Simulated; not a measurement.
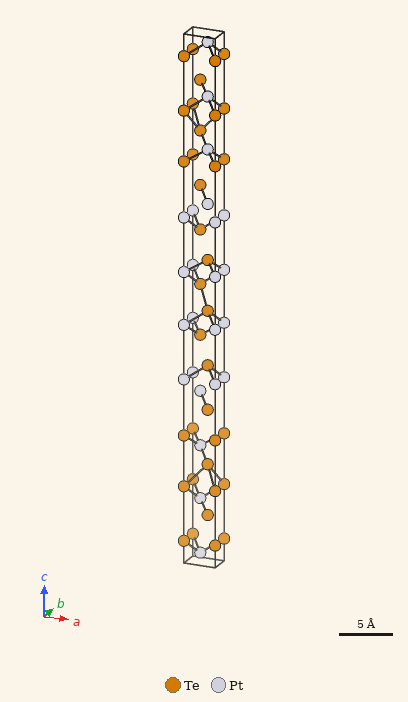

**Figure 1.** The structure (ball-and-stick view of the cell 3 times as large as that of the calculation, set on its symmetry axes, seen slightly off an axis). An atom can appear more than once, as a periodic image.

# Pt₂Te₃: single-point calculation

System: Pt₂Te₃ (R-3m, 10 atoms in the cell).
Method: DFT PBE+D3(BJ), scalar-relativistic, plane waves, PAW, no spin polarisation.

The structure derives from an entry of the Crystallography Open Database. Figures and captions count atoms from 1; the log counts them from 0 in places.

Input file
```yaml
crystal:
  lattice:
    - [2.0015000668, 1.1555666024, 16.96333]
    - [-2.0015000668, 1.1555666024, 16.96333]
    - [0.0, -2.3111332047, 16.96333]
  atoms:
    - { symbol: Te, position: [0.145, 0.145, 0.145] }
    - { symbol: Te, position: [0.855, 0.855, 0.855] }
    - { symbol: Te, position: [0.042, 0.042, 0.042] }
    - { symbol: Te, position: [0.958, 0.958, 0.958] }
    - { symbol: Te, position: [0.241, 0.241, 0.241] }
    - { symbol: Te, position: [0.759, 0.759, 0.759] }
    - { symbol: Pt, position: [0.347, 0.347, 0.347] }
    - { symbol: Pt, position: [0.653, 0.653, 0.653] }
    - { symbol: Pt, position: [0.45, 0.45, 0.45] }
    - { symbol: Pt, position: [0.55, 0.55, 0.55] }
basis:
  ecutwfc: 420
kpoints:
  mp_grid: { grid: [6, 6, 6] }
hamiltonian:
  xc: pbe
  dispersion: d3bj
scf:
  occupations: { method: gaussian, width: 0.1 }
output:
  forces: true
  stress: true
  eigenvalues: true
```

Run on 2 threads of AMD EPYC (Zen 3), 24 GiB of memory available, shared host.

Launched with:
```bash
dft run input.yaml --threads 2 --pin off --max-ram 5120MiB --backend cpu --events-out ev --progress --plain --runs-dir out
```

What the program printed
```
basis.fft_grid_basis auto: the FFT boxes are laid along the combinations [[1, 0, -1], [0, 1, -1], [0, 0, 1]] of the cell's own vectors, 4.003, 4.003 and 17.120 Å long. The dense box has 27×27×120 points. Along the cell's own vectors, as sized, it would have 120×120×120, 19.75 times as many. Of the 12 symmetry operations that the crystal satisfies within crystal.symmetry.tolerance (time reversal apart; of a slab, those that keep its plane) the dense box along the cell's own vectors carries 12, and the one as laid loses 8 of those. basis.fft_grid_basis: typed keeps the cell's own vectors: state it where this run's energies or levels are differenced outside the engine with another run's, or held beside a run that keeps those vectors.
Engine: dft, x86_64-unknown-linux-gnu
Pseudopotentials: kind: paw
Pseudopotential: Te, paw, valence charge 16, recommended cutoff 420 eV (normal), Te.paw
Pseudopotential: Pt, paw, valence charge 18, recommended cutoff 420 eV (normal), Pt.paw
Functional definition: PBE
  parameter kappa = 0.804
  parameter beta = 0.06672455060314922
  exchange = pbe_x(kappa = kappa, mu = beta*pi^2/3)
  correlation = pbe_c(beta = beta)
Crystal: 10 atoms, lattice volume = 235.404 Å³
Basis set: ecut = 420 eV, 4641 PW (Γ), FFT grids on a1−a3, a2−a3, a3, exchange–correlation on 54×54×240 points (8 copies of the dense FFT grid, shifted against one another)
Bands: 101, of which v1, the nominal top of the filled ones, is band 84 counted from 1 (83 counted from 0)
Symmetry: 12 space group operations
Space group: R-3m (ITA 166), of the structure as read, at distance tolerance 6.2e-5 Å
k-points: 32 of 216
Non-local potential: Te, projectors of the file, l = 0: 2, l = 1: 2, l = 2: 2, l = 3: 2
Non-local potential: Pt, projectors of the file, l = 0: 3, l = 1: 2, l = 2: 2, l = 3: 1
PAW form: soft (Blöchl's): semilocal exchange-correlation on the pseudo side does not see the compensation charge
PAW one-centre angular grid: Te, 590 points (default); XC on 64 Gauss nodes
PAW one-centre angular grid: Pt, 590 points (default); XC on 64 Gauss nodes
Initial density: superposition of atomic densities (neutral atoms: chi_scale 0, normalization atom), corrected by the library's trained network
Initial wavefunctions: pseudopotential atomic-orbital guess
Functional: x = pbe(κ = 0.804, μ = 0.2195149727645171), c = pbe(β = 0.06672455060314922)
SCF iter   1: F=—  HF=-91980.606109 eV  |F-HF|=—  |Δ(HF+E_count)|=         —  Δρ=3.88e-3  dr2=6.79e-2  ethr=1.77e-3  ⟨swp⟩=5.9  Hψ=12087  notcnv=0  defer=57
preconditioner: auto → LDOS  [metal: Δε(μ)=0.055 eV  Ē_g=8.749 eV  σ=0.100 eV  W_gap=0.29  n_scr=72 (ndim 8)  ℏωp=21.1 eV  f_vac=0.011  D(μ)=3.06/eV (n_scr^D=8)  β→1.0]
SCF iter   2: F=—  HF=-91980.614194 eV  |F-HF|=—  |Δ(HF+E_count)|=   8.08e-3  Δρ=3.18e-3  dr2=9.13e-2  ethr=4.04e-5  ⟨swp⟩=2.0  Hψ=6115  notcnv=0  defer=258
SCF iter   3: F=—  HF=-91980.602128 eV  |F-HF|=—  |Δ(HF+E_count)|=   1.21e-2  Δρ=6.81e-4  dr2=4.67e-3  ethr=4.04e-5  ⟨swp⟩=2.0  Hψ=5215  notcnv=0  defer=258
SCF iter   4: F=—  HF=-91980.601498 eV  |F-HF|=—  |Δ(HF+E_count)|=   6.29e-4  Δρ=2.17e-4  dr2=2.02e-4  ethr=2.78e-6  ⟨swp⟩=2.0  Hψ=5053  notcnv=0  defer=258
SCF iter   5: F=—  HF=-91980.601475 eV  |F-HF|=—  |Δ(HF+E_count)|=   2.30e-5  Δρ=4.49e-5  dr2=5.25e-6  ethr=1.20e-7  ⟨swp⟩=2.0  Hψ=4421  notcnv=0  defer=258
SCF iter   6: F=—  HF=-91980.601513 eV  |F-HF|=—  |Δ(HF+E_count)|=   3.75e-5  Δρ=1.10e-5  dr2=4.69e-7  ethr=3.13e-9  ⟨swp⟩=2.0  Hψ=4863  notcnv=0  defer=222
SCF iter   7: F=-91980.601513 eV  HF=-91980.601513 eV  |F-HF|=3.75e-9  |Δ(HF+E_count)|=   1.30e-7  Δρ=3.32e-6  dr2=2.48e-8  ethr=5.95e-11  ⟨swp⟩=11.6  Hψ=15549  notcnv=0
SCF 1 converged in 7 iterations: F = -91980.601513 eV  dr2 = 2.48e-8
  greatest PAW one-centre occupation: 1.000 electrons in one spin orbital (limit 2), on the Pt atom at site 9 (counted from 0), in its partial waves of l = 0
```

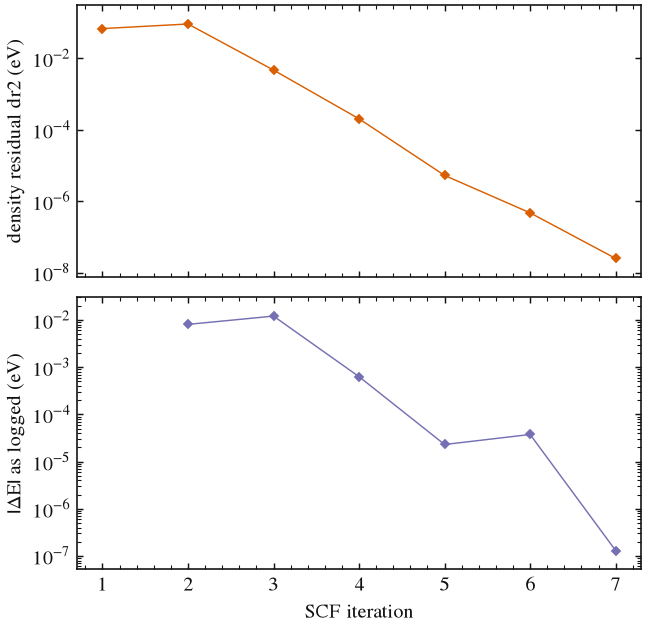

**Figure 2.** Convergence of the self-consistent field: density residual dr2 and size of the energy change against the SCF iteration. The residual falls almost steadily, with no more than small rises.

```
SCF converged after 7 iterations
Free energy (F): -91980.601513 eV
Harris-Foulkes:  -91980.601513 eV  (|F-HF|=3.75e-9)
Internal energy: -91980.585872 eV  (E = F + TS)
E sigma→0 (E₀):  -91980.593692 eV
Entropy (-TS):   -0.015641 eV (-1.564 meV/atom)
Fermi energy:    14.164393 eV
--- Per-component energies (eV) ---
  E_band       = -2293.512158
  E_kinetic    = 3643.420345
  E_local      = -15530.189016  (includes V_loc(G=0)·N_el)
  E_nonlocal   = -1063.916113
  E_hartree    = 7968.881407
  E_xc         = -1797.538615
  E_vxc        = -1842.624860  (∫ρ·V_xc dr)
  E_paw        = -65792.383304  (= ΣΔE_a)
  E_vpaw       = -3437.960071  (= ΣTr[D̂ρ^β])
  E_aug_tail   = -0.000210  (compensation charges beyond the density's cutoff)
  E_ewald      = -19403.134733
  E_disp       = -5.725633  (pairwise vdW)
  E_smearing   = -0.015641  (= −TS)
  E_closure    = 0.000000  (closes the sum)
  Σ components = -91980.601513   (vs F -91980.601513, Δ=0.00e0)
--- Forces (eV/Å), atoms counted from 1 ---
  atom   1  Te     0.00000000    -0.00000000    -0.56309067
  atom   2  Te     0.00000000     0.00000000     0.56309067
  atom   3  Te     0.00000000    -0.00000000    -1.32053772
  atom   4  Te     0.00000000     0.00000000     1.32053772
  atom   5  Te     0.00000000     0.00000000     1.30608841
  atom   6  Te     0.00000000    -0.00000000    -1.30608841
  atom   7  Pt     0.00000000     0.00000000     1.07833580
  atom   8  Pt     0.00000000    -0.00000000    -1.07833580
  atom   9  Pt     0.00000000     0.00000000     1.34046789
  atom  10  Pt     0.00000000    -0.00000000    -1.34046789
  max |Σ_I F_I| component: 2.22e-16 eV/Å
--- Stress (GPa, compression-positive) ---
        0.141496       0.000000       0.000000
        0.000000       0.141496      -0.000000
        0.000000      -0.000000      -1.010786
  P = ⅓ Tr σ = -0.2426 GPa (-2.426 kbar)
--- Band table (eV; the first three rows and the last of 32) ---
  k-point 0: bands = ["-84.9711", "-84.9711", "-83.8912", "-83.8666", "-39.2513", "-39.2513", "-39.2512", "-39.2512", "-39.1447", "-39.1447", "-38.2167", "-38.2167", "-38.0869", "-38.0650", "-38.0650", "-37.9898", "-23.4482", "-23.4482", "-23.4388", "-23.4252", "-23.4230", "-23.4230", "-23.4069", "-23.4069", "-23.4023", "-23.4023", "-23.3957", "-23.3957", "-23.3955", "-23.3955", "-23.3851", "-23.3851", "-23.3844", "-23.3844", "-23.3843", "-23.3843", "-23.0524", "-23.0524", "-23.0524", "-23.0524", "-23.0350", "-23.0350", "-23.0349", "-23.0349", "-23.0281", "-23.0273", "-0.0926", "0.5313", "1.3637", "2.1753", "2.3408", "3.5108", "7.3888", "8.3184", "8.3184", "8.3861", "8.3861", "8.7094", "8.9550", "9.3514", "9.3514", "10.0549", "10.0863", "10.0863", "10.3028", "10.3028", "10.3310", "10.3310", "11.3686", "11.6335", "11.6335", "11.9322", "12.6687", "12.7806", "12.7806", "12.9057", "12.9057", "13.0809", "13.5168", "13.6116", "13.6116", "14.6726", "14.6726", "15.5034", "15.6562", "15.6562", "15.7521", "15.7521", "16.3008", "16.6134", "16.6134", "16.9822", "17.8539", "18.8273", "19.2462", "19.5194", "19.5194", "19.9279", "20.0525", "20.0525", "20.1997"]
  k-point 1: bands = ["-84.9711", "-84.9711", "-83.8898", "-83.8680", "-39.2521", "-39.2521", "-39.2515", "-39.2515", "-39.1446", "-39.1446", "-38.2210", "-38.2175", "-38.1169", "-38.0611", "-38.0371", "-37.9883", "-23.4483", "-23.4474", "-23.4366", "-23.4264", "-23.4225", "-23.4212", "-23.4071", "-23.4071", "-23.4034", "-23.4017", "-23.3961", "-23.3960", "-23.3952", "-23.3949", "-23.3851", "-23.3850", "-23.3843", "-23.3841", "-23.3841", "-23.3838", "-23.0524", "-23.0523", "-23.0515", "-23.0515", "-23.0353", "-23.0352", "-23.0350", "-23.0349", "-23.0276", "-23.0268", "0.2135", "0.8219", "1.5609", "2.3310", "2.4933", "3.3773", "7.6676", "7.9773", "8.2125", "8.4540", "8.5469", "9.0124", "9.1351", "9.3963", "9.4487", "9.7871", "9.9599", "10.0378", "10.1005", "10.2160", "10.2257", "10.4229", "10.9988", "11.1571", "11.2874", "11.3206", "12.1402", "12.3506", "12.5732", "12.6073", "12.7164", "12.8185", "13.1218", "13.3737", "13.4329", "13.8749", "14.3763", "14.7376", "15.2023", "15.2309", "15.4108", "15.8087", "15.8813", "16.5328", "17.0130", "17.9611", "18.3137", "18.8169", "19.3672", "19.6472", "19.9217", "20.0947", "20.2405", "20.6210", "20.9639"]
  k-point 2: bands = ["-84.9711", "-84.9711", "-83.8860", "-83.8718", "-39.2539", "-39.2539", "-39.2520", "-39.2520", "-39.1444", "-39.1444", "-38.2291", "-38.2178", "-38.1485", "-38.0538", "-38.0093", "-37.9868", "-23.4486", "-23.4446", "-23.4330", "-23.4297", "-23.4207", "-23.4170", "-23.4090", "-23.4081", "-23.4060", "-23.4006", "-23.3966", "-23.3963", "-23.3942", "-23.3941", "-23.3856", "-23.3854", "-23.3832", "-23.3832", "-23.3830", "-23.3829", "-23.0524", "-23.0524", "-23.0498", "-23.0498", "-23.0359", "-23.0357", "-23.0348", "-23.0347", "-23.0265", "-23.0258", "1.0345", "1.5541", "1.9840", "2.6634", "2.7847", "3.0597", "7.4489", "7.9558", "8.1204", "8.5082", "8.6332", "8.6755", "8.8347", "8.8744", "9.5363", "9.5774", "9.8920", "10.0317", "10.1574", "10.2311", "10.4005", "10.6704", "10.6883", "10.7920", "10.9638", "11.2766", "11.2870", "11.7041", "11.7112", "11.8211", "12.0234", "12.2131", "12.3955", "12.4926", "12.8247", "13.3797", "13.8311", "13.8437", "14.1036", "14.8229", "14.9277", "15.8574", "16.0116", "16.5237", "16.5677", "18.0696", "18.2626", "18.6226", "18.9364", "19.2560", "19.3455", "20.3117", "20.6433", "21.1533", "21.2228"]
  k-point 31: bands = ["-84.9711", "-84.9711", "-83.8912", "-83.8666", "-39.2513", "-39.2513", "-39.2512", "-39.2512", "-39.1447", "-39.1446", "-38.2167", "-38.2167", "-38.0869", "-38.0650", "-38.0650", "-37.9898", "-23.4482", "-23.4482", "-23.4388", "-23.4252", "-23.4230", "-23.4230", "-23.4069", "-23.4069", "-23.4023", "-23.4023", "-23.3957", "-23.3957", "-23.3955", "-23.3955", "-23.3851", "-23.3851", "-23.3844", "-23.3844", "-23.3843", "-23.3843", "-23.0524", "-23.0524", "-23.0523", "-23.0523", "-23.0350", "-23.0350", "-23.0349", "-23.0349", "-23.0281", "-23.0273", "-0.0903", "0.5146", "1.4997", "1.8205", "2.6625", "3.4072", "7.7360", "7.9579", "8.3185", "8.3185", "8.3860", "8.3860", "9.3514", "9.3514", "9.5875", "9.8732", "10.0864", "10.0864", "10.3030", "10.3030", "10.3308", "10.3308", "11.3687", "11.6330", "11.6330", "12.1418", "12.3039", "12.8011", "12.8011", "12.8024", "12.8882", "12.8882", "13.5941", "13.5941", "14.5562", "14.5884", "14.7815", "14.7815", "15.2884", "15.2884", "16.2615", "16.2615", "16.3644", "16.3644", "16.6071", "17.0439", "17.8336", "18.6612", "19.5117", "19.5957", "19.5957", "19.6275", "19.9893", "19.9893", "20.1587"]
```

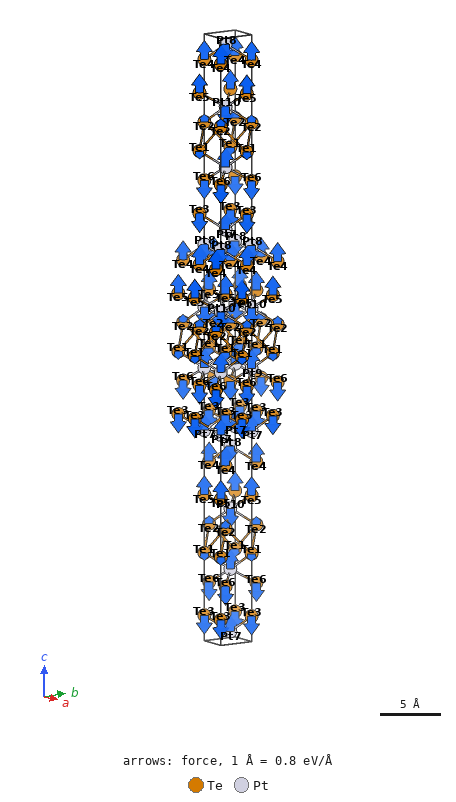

**Figure 3.** Forces on the atoms as blue arrows (ball-and-stick view of the cell 3 times as large as that of the calculation, set on its symmetry axes, seen slightly off an axis; bonded neighbours outside the cell are drawn too; atoms are numbered from 1 in the order of the input). The largest act on Pt9, Pt10 (1.34 eV/Å); Te3, Te4 (1.32 eV/Å); Te5, Te6 (1.31 eV/Å); Pt7, Pt8 (1.08 eV/Å), among others. The geometry is not a stationary point of this energy.

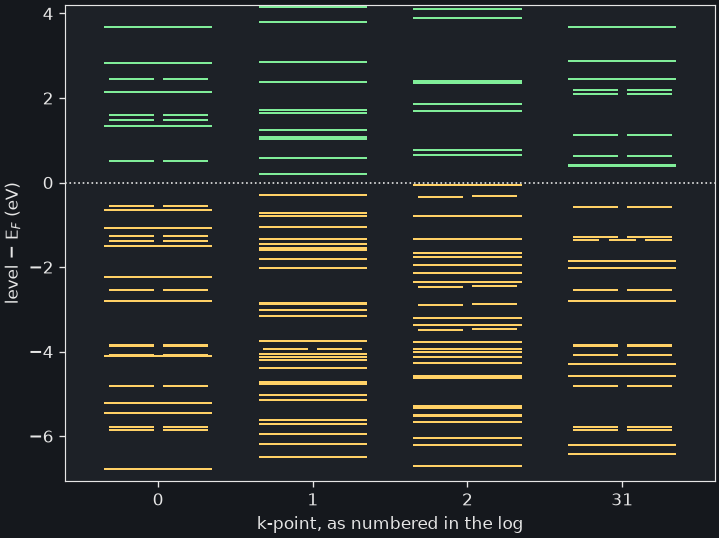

**Figure 4.** Kohn–Sham levels near the Fermi level (dotted) at the few k-points that the log prints; levels within 0.02 eV of each other stand side by side. The system is metallic on the full mesh.

Key numbers

```csv
quantity,value
outcome,converged
space group (tolerance 0.01 Å),R-3m (166)
electrons treated,168
free energy,−91980.6015 eV
Fermi energy,14.164 eV
gap on the k-point mesh,none (metallic)
pressure,−0.24 GPa
largest force (length of the vector),1.340 eV/Å
wall time,13 s (CPU time 26 s)
peak memory,0.97 GiB
```

Spin–orbit coupling is left out, which matters for Pt.
